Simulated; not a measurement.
# NbAs: density of states by element and shell

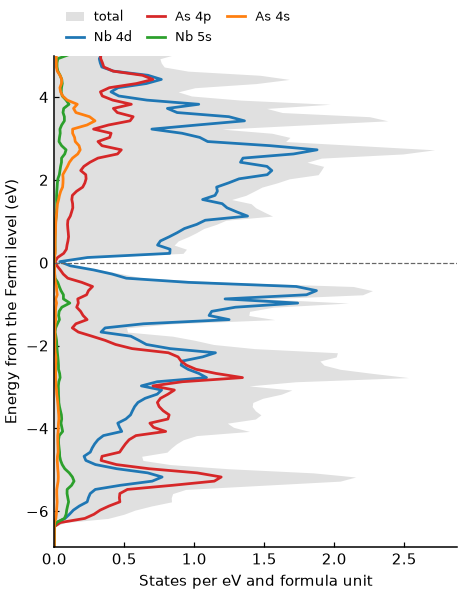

NbAs, tetragonal, space group I4₁md (No. 109), a = 3.452 Å and c = 11.680 Å. Calculated with the RPBE functional (a plane-wave cutoff of 420 eV and 14 × 14 × 14 k-points); the density of states was taken on 24 × 24 × 24 k-points. Zero is the Fermi level.

At the Fermi level the density of states is 0.069 states per eV and formula unit, mainly Nb 4d (88 %). That is read off the smoothed curve; the run's unsmoothed value, 0.058, hangs more on the mesh. So few states mark a semimetal, or a semiconductor whose gap RPBE closes. The tallest filled peak in the plot stands near −2.8 eV and is a mix of As 4p (51 %) and Nb 4d (45 %).

Measured cost: 87 s on 2 threads of Intel Xeon Platinum 8488C (Sapphire Rapids), shared host (SCF, bands and DOS, RPBE, NbAs, 4 atoms, k-mesh 14×14×14, cutoff 420 eV, dense mesh 24×24×24).
